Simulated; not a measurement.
# C₃H₆ClFO: one molecule under many settings

How do the results and run time of C₃H₆ClFO respond when the settings are drawn wide?

Computed with an electronic-structure code, Gaussian basis. Level: the settings change from run to run.

## (1) The molecule

An earlier PBE0-D4 in a triple-zeta def2 set relaxation fixed the geometry.

SMILES `CC(Cl)OCF`, 12 atoms, charge 0, spin multiplicity 1.

Atoms are counted from 1 here; the program's logs count them from 0.

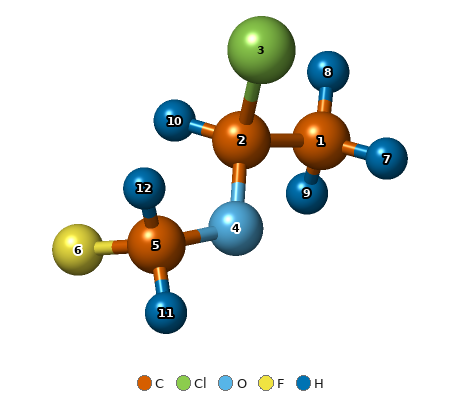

The structure; colours as in the key; atoms are numbered from 1 in the order of the file.

## (2) B97/6-31G*

Set apart from the defaults: atoms shaken by 0.03 Å, density fitting with cc-pVTZ-jkfit, relativity set to none.

in.yaml

```yaml
crystal:
  periodic: [false, false, false]
  atoms:
    - {symbol: C, position_ang: [-1.633767, -0.442878, -0.754136]}
    - {symbol: C, position_ang: [-0.352402, -0.385945, 0.163159]}
    - {symbol: Cl, position_ang: [-0.863411, -0.438999, 1.846258]}
    - {symbol: O, position_ang: [0.404258, 0.691270, -0.156977]}
    - {symbol: C, position_ang: [1.614393, 0.812005, 0.432100]}
    - {symbol: F, position_ang: [2.434643, -0.120574, -0.162370]}
    - {symbol: H, position_ang: [-2.208295, 0.524976, -0.615673]}
    - {symbol: H, position_ang: [-2.182754, -1.324729, -0.589802]}
    - {symbol: H, position_ang: [-1.226373, -0.461200, -1.824152]}
    - {symbol: H, position_ang: [0.248877, -1.291532, 0.068257]}
    - {symbol: H, position_ang: [2.017354, 1.737288, 0.173396]}
    - {symbol: H, position_ang: [1.596542, 0.608126, 1.470046]}
basis:
  gaussian: {orbitals: "6-31G*", fitting: {mean_field: cc-pVTZ-jkfit}}
hamiltonian: {xc: {name: B97}, pseudopotentials: {relativity: none}}
```

Launch:

```console
dft run in.yaml --threads 4 --pin off --events-out ev --progress --plain --max-ram 10444MiB
```

Log:

```text
Functional definition: B97
  name "B97"
  cite "Becke, J. Chem. Phys. 107, 8554 (1997) doi:10.1063/1.475007"
  parameter cx = 0.1943
  parameter cx0 = 0.8094
  parameter cx1 = 0.5073
  parameter cx2 = 0.7481
  parameter css0 = 0.1737
  parameter css1 = 2.3487
  parameter css2 = -2.4868
  parameter cos0 = 0.9454
  parameter cos1 = 0.7471
  parameter cos2 = -4.5961
  exchange = spin_sum(e_x_unif_s*poly(b97_u_x, cx0, cx1, cx2)) + cx*exact_x
  correlation = spin_sum(e_c_pw_same_spin*poly(b97_u_same, css0, css1, css2))
      + integral(e_c_pw_opposite_spin*poly(b97_u_opposite, cos0, cos1, cos2))
696 factors; integrals over basis functions are off by at most 1.6e-1 eV
mean field evaluation 1: about -20486.1402 eV, gradient 4.5e1 eV
mean field evaluation 2: about -20484.7033 eV, gradient 5.2e1 eV
mean field evaluation 4: about -20490.0250 eV, gradient 2.2e0 eV
mean field evaluation 8: about -20490.0274 eV, gradient 4.9e-2 eV
mean field -20490.02738795 eV, -752.9946178677 hartree, gradient 6.1e-5 eV, S^2 0.000000; 0 other end points of the search recorded, 0 dependent functions left out
reference -20490.02740466 eV, -752.9946184817 hartree; 29, 29 occupied and 77, 77 virtual orbitals, 696 factors
Total energy: -20490.02740466 eV, -752.9946184817 hartree
```

It took 1.1 s on 4 threads of Intel Xeon 6975P-C, shared host.

## (3) RPA/ANO-RCC-VTZP

This run has multiplicity 3, finite nuclei, correlated electrons set to all.

in.yaml

```yaml
crystal:
  periodic: [false, false, false]
  atoms:
    - {symbol: C, position_ang: [-1.553445, -0.426606, -0.774746]}
    - {symbol: C, position_ang: [-0.352871, -0.400825, 0.123441]}
    - {symbol: Cl, position_ang: [-0.885659, -0.403637, 1.861563]}
    - {symbol: O, position_ang: [0.388635, 0.738778, -0.158232]}
    - {symbol: C, position_ang: [1.640500, 0.795198, 0.414893]}
    - {symbol: F, position_ang: [2.472606, -0.145582, -0.148093]}
    - {symbol: H, position_ang: [-2.150559, 0.473331, -0.624949]}
    - {symbol: H, position_ang: [-2.165693, -1.302061, -0.562988]}
    - {symbol: H, position_ang: [-1.219486, -0.462845, -1.813852]}
    - {symbol: H, position_ang: [0.259507, -1.298945, 0.032289]}
    - {symbol: H, position_ang: [2.042853, 1.783917, 0.194696]}
    - {symbol: H, position_ang: [1.600511, 0.594277, 1.489876]}
basis:
  gaussian: {orbitals: ANO-RCC-VTZP, nuclear_model: gaussian}
magnetization: {spin_polarized: true, initial_magnetization: 2}
hamiltonian: {xc: {name: PBE}}
correlation: {method: rpa, electrons: all}
```

Same command.

Log (excerpt; [...] marks lines left out):

```text
Functional definition: PBE
  name "PBE"
  cite "Perdew, Burke & Ernzerhof, Phys. Rev. Lett. 77, 3865 (1996) doi:10.1103/PhysRevLett.77.3865"
  parent pbe
[...]
1568 factors; integrals over basis functions are off by at most 1.1e-3 eV
[...]
mean field -20523.05579707 eV, -754.2083895155 hartree, gradient 3.4e-6 eV, S^2 2.002879; 12 other end points of the search recorded, 0 dependent functions left out
reference -20470.91189754 eV, -752.2921365523 hartree; 30, 28 occupied and 238, 240 virtual orbitals, 1568 factors
Total energy: -20527.00043265 eV, -754.3533521992 hartree
Relativity: scalar
```

It took 36 s on 4 threads of Intel Xeon 6975P-C, shared host; peak memory 1.4 GiB.

⟨S²⟩ 2.003.

## (4) CAM-B3LYP/cc-pVTZ

in.yaml: that of step 3 with these lines changed.

```diff
@@ -16,5 +16,4 @@
 basis:
-  gaussian: {orbitals: ANO-RCC-VTZP, nuclear_model: gaussian}
-magnetization: {spin_polarized: true, initial_magnetization: 2}
-hamiltonian: {xc: {name: PBE}}
-correlation: {method: rpa, electrons: all}
+  gaussian: {orbitals: cc-pVTZ}
+hamiltonian: {xc: {name: CAM-B3LYP}}
+output: {forces: true}
```

Launched as before.

Log (excerpt; [...] marks lines left out):

```text
Functional definition: CAM-B3LYP
  name "CAM-B3LYP"
  cite "Yanai, Tew & Handy, Chem. Phys. Lett. 393, 51 (2004) doi:10.1016/j.cplett.2004.06.011"
  cite "Iikura, Tsuneda, Yanai & Hirao, J. Chem. Phys. 115, 3540 (2001) doi:10.1063/1.1383587"
  cite "Becke, Phys. Rev. A 38, 3098 (1988) doi:10.1103/PhysRevA.38.3098"
  cite "Lee, Yang & Parr, Phys. Rev. B 37, 785 (1988) doi:10.1103/PhysRevB.37.785"
  cite "Vosko, Wilk & Nusair, Can. J. Phys. 58, 1200 (1980) doi:10.1139/p80-159"
[...]
  # Exact exchange under (alpha + beta erf(omega r))/r, Becke's under what is left of 1/r.
[...]
1453 factors; their error is unknown
342 factors; integrals over basis functions are off by at most 9.6e-6 eV
[...]
mean field -20496.38123983 eV, -753.2281176174 hartree, gradient 4.9e-5 eV, S^2 0.000000; 0 other end points of the search recorded, 0 dependent functions left out
[...]
Atom 2 at    -0.885659    -0.403637     1.861563 Å, force    -0.064373     0.007381     0.189284 eV/Å
Atom 3 at     0.388635     0.738778    -0.158232 Å, force    -0.015199    -0.000427    -0.008580 eV/Å
Atom 4 at     1.640500     0.795198     0.414893 Å, force     0.093489     0.205736     0.155709 eV/Å
Atom 5 at     2.472606    -0.145582    -0.148093 Å, force     0.030553    -0.068894    -0.042434 eV/Å
Atom 6 at    -2.150559     0.473331    -0.624949 Å, force     0.054233    -0.076965    -0.013081 eV/Å
Atom 7 at    -2.165693    -1.302061    -0.562988 Å, force     0.042314     0.075497    -0.026066 eV/Å
Atom 8 at    -1.219486    -0.462845    -1.813852 Å, force    -0.034074     0.006079     0.093341 eV/Å
Atom 9 at     0.259507    -1.298945     0.032289 Å, force    -0.063394     0.128146    -0.007697 eV/Å
Atom 10 at     2.042853     1.783917     0.194696 Å, force    -0.032393    -0.101852     0.030356 eV/Å
Atom 11 at     1.600511     0.594277     1.489876 Å, force     0.014068     0.029314    -0.128214 eV/Å
Dipole moment:    -0.050364     0.053295    -0.153114 e Å
```

Wall time 3 s (4 threads of Intel Xeon 6975P-C, shared host); peak memory 0.96 GiB.

Largest force 0.274 eV/Å, dipole 0.82 D.

## (5) wB97X-V/6-31++G**

Set apart from the defaults: the search for lower states set to light.

in.yaml: that of step 4 with these lines changed.

```diff
@@ -16,4 +16,5 @@
 basis:
-  gaussian: {orbitals: cc-pVTZ}
-hamiltonian: {xc: {name: CAM-B3LYP}}
+  gaussian: {orbitals: "6-31++G**"}
+hamiltonian: {xc: {name: wB97X-V}}
+scf: {lower_state_search: light}
 output: {forces: true}
```

Launched as before.

Log (excerpt; [...] marks lines left out):

```text
Functional definition: wB97X-V
  name "wB97X-V"
  cite "Mardirossian & Head-Gordon, Phys. Chem. Chem. Phys. 16, 9904 (2014) doi:10.1039/C3CP54374A"
  cite "Becke, J. Chem. Phys. 107, 8554 (1997) doi:10.1063/1.475007"
  cite "Vydrov & Van Voorhis, J. Chem. Phys. 133, 244103 (2010) doi:10.1063/1.3521275"
[...]
      + integral(e_c_pw_opposite_spin*poly(b97_u_opposite, cos0, cos1)) + vv10(b, c)
1363 factors; integrals over basis functions are off by at most 9.8e-4 eV
362 factors; integrals over basis functions are off by at most 2.1e-5 eV
[...]
mean field -20491.25706905 eV, -753.0398078148 hartree, gradient 2.3e-5 eV, S^2 0.000000; 0 other end points of the search recorded, 0 dependent functions left out
[...]
reference -20491.25706520 eV, -753.0398076732 hartree; 29, 29 occupied and 125, 125 virtual orbitals, 1363 factors
Total energy: -20491.25706520 eV, -753.0398076732 hartree
[...]
Atom 2 at    -0.885659    -0.403637     1.861563 Å, force    -0.053340     0.028873     0.139664 eV/Å
Atom 3 at     0.388635     0.738778    -0.158232 Å, force    -0.189630     0.291173    -0.237238 eV/Å
Atom 4 at     1.640500     0.795198     0.414893 Å, force     0.038918     0.444098     0.349871 eV/Å
Atom 5 at     2.472606    -0.145582    -0.148093 Å, force     0.336456    -0.419133    -0.236964 eV/Å
Atom 6 at    -2.150559     0.473331    -0.624949 Å, force    -0.077803     0.116709     0.017913 eV/Å
Atom 7 at    -2.165693    -1.302061    -0.562988 Å, force    -0.088590    -0.119411     0.021420 eV/Å
Atom 8 at    -1.219486    -0.462845    -1.813852 Å, force     0.040212    -0.003795    -0.109371 eV/Å
Atom 9 at     0.259507    -1.298945     0.032289 Å, force     0.093853    -0.094008    -0.054249 eV/Å
Atom 10 at     2.042853     1.783917     0.194696 Å, force     0.043617     0.079535    -0.031469 eV/Å
Atom 11 at     1.600511     0.594277     1.489876 Å, force     0.021203    -0.034960     0.094884 eV/Å
Dipole moment:    -0.059072     0.049101    -0.149643 e Å
```

Run time: 3.8 s. Hardware: 4 threads of Intel Xeon 6975P-C, shared host.

Largest force 0.587 eV/Å, dipole 0.81 D.

## (6) revPBE0/6-31G*

Set apart from the defaults: atoms shaken by 0.15 Å, a point charge of 1.00 e beside it, D4 dispersion.

in.yaml

```yaml
crystal:
  periodic: [false, false, false]
  atoms:
    - {symbol: C, position_ang: [-1.790213, -0.350057, -0.804447]}
    - {symbol: C, position_ang: [-0.327323, -0.600527, 0.105893]}
    - {symbol: Cl, position_ang: [-0.819871, -0.262870, 1.699939]}
    - {symbol: O, position_ang: [0.746678, 0.764896, -0.250678]}
    - {symbol: C, position_ang: [1.785165, 0.961777, 0.485680]}
    - {symbol: F, position_ang: [2.705567, -0.141938, 0.012062]}
    - {symbol: H, position_ang: [-2.186094, 0.853244, -0.657046]}
    - {symbol: H, position_ang: [-2.136328, -1.300198, -0.642755]}
    - {symbol: H, position_ang: [-1.308687, -0.421494, -2.023910]}
    - {symbol: H, position_ang: [0.122579, -1.361408, 0.140901]}
    - {symbol: H, position_ang: [2.119410, 1.945632, 0.347196]}
    - {symbol: H, position_ang: [1.574217, 0.700509, 1.421484]}
basis:
  gaussian: {orbitals: "6-31G*", point_charges: [{charge: 1.00, position_ang: [6.873, -0.041, 0.996]}]}
hamiltonian: {xc: {name: revPBE0}, dispersion: d4}
output: {forces: true}
```

Same command.

Log (excerpt; [...] marks lines left out):

```text
Functional definition: revPBE0
  name "revPBE0"
  cite "Zhang & Yang, Phys. Rev. Lett. 80, 890 (1998) doi:10.1103/PhysRevLett.80.890"
  cite "Adamo & Barone, J. Chem. Phys. 110, 6158 (1999) doi:10.1063/1.478522"
  cite "Perdew, Burke & Ernzerhof, Phys. Rev. Lett. 77, 3865 (1996) doi:10.1103/PhysRevLett.77.3865"
[...]
1048 factors; integrals over basis functions are off by at most 8.1e-4 eV
[...]
mean field -20483.81065579 eV, -752.7661571748 hartree, gradient 3.9e-5 eV, S^2 0.000000; 0 other end points of the search recorded, 0 dependent functions left out
[...]
reference -20483.81067751 eV, -752.7661579730 hartree; 29, 29 occupied and 77, 77 virtual orbitals, 1048 factors
Total energy: -20484.37462348 eV, -752.7868826052 hartree
Atom 0 at    -1.790213    -0.350057    -0.804447 Å, force     7.085063     4.308729    -3.494114 eV/Å
[...]
Atom 2 at    -0.819871    -0.262870     1.699939 Å, force    -0.204886     0.042506     1.979651 eV/Å
Atom 3 at     0.746678     0.764896    -0.250678 Å, force    -5.128313    -1.648969    -2.443381 eV/Å
Atom 4 at     1.785165     0.961777     0.485680 Å, force     0.975350    -3.627930    -3.164187 eV/Å
Atom 5 at     2.705567    -0.141938     0.012062 Å, force     0.701110     1.650119     1.053733 eV/Å
Atom 6 at    -2.186094     0.853244    -0.657046 Å, force     0.735123    -4.303738     0.036037 eV/Å
Atom 7 at    -2.136328    -1.300198    -0.642755 Å, force    -2.732496    -1.888495     0.674113 eV/Å
Atom 8 at    -1.308687    -0.421494    -2.023910 Å, force    -1.690053     0.419237     3.420871 eV/Å
Atom 9 at     0.122579    -1.361408     0.140901 Å, force     7.194022   -11.555779    -0.731336 eV/Å
Atom 10 at     2.119410     1.945632     0.347196 Å, force     1.285510     1.423710    -0.446363 eV/Å
Atom 11 at     1.574217     0.700509     1.421484 Å, force    -0.068302    -0.791398     4.843314 eV/Å
Dipole moment:    -0.732883    -0.044495     0.011717 e Å
```

It took 0.9 s on 4 threads of Intel Xeon 6975P-C, shared host.

Largest force 17.972 eV/Å, dipole 3.53 D.

(Continued in part 2 of 2.)
